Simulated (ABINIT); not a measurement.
# The band structure of KBr

KBr in the cubic space group Pm3̄m, with a = 4.043 Å. The plot shows bands calculated in ABINIT with the LDA functional (a plane-wave cutoff of 871 eV). Dots are the computed points. Zero is the top of the valence band.

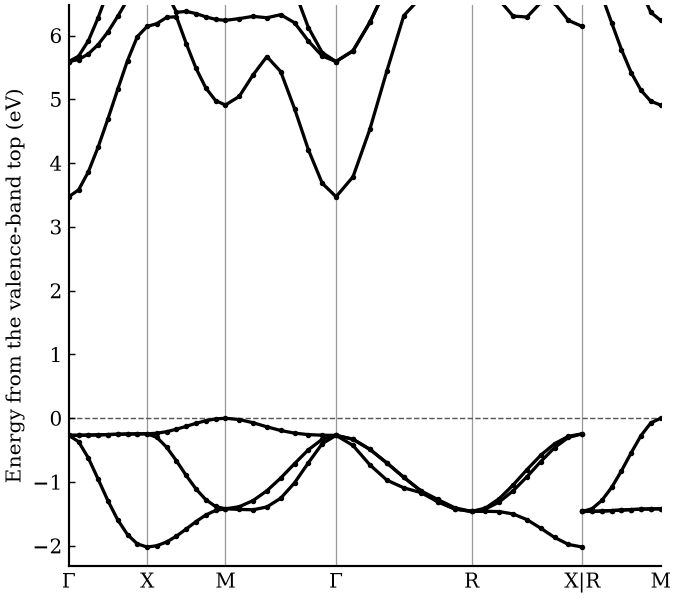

## Read from the plot

1. Where on the path is the highest filled state?
2. Where is the bottom of the conduction band?
3. Is the gap on this path direct, and how large is it?

## Answers

1. At M.
2. At Γ.
3. Indirect, 3.47 eV; the smallest vertical gap is 3.74 eV.

LDA as a rule gives too small a gap, so the measured one is probably larger. Spin–orbit coupling isn't included. KBr normally takes another structure (Fm3̄m).

Measured cost of this study's runs, whether or not they are used above (ABINIT, LDA, KBr, 2 atoms, cutoff 32 Ha), all on 1 thread of Arm Neoverse V1, shared host:

| run | k-mesh | wall time |
| --- | --- | --- |
| SCF | 6×6×6 | 24 s |
| bands | – | 49 s |

Each time is that of one step. Some steps read the files of earlier runs, which need not all be listed here.
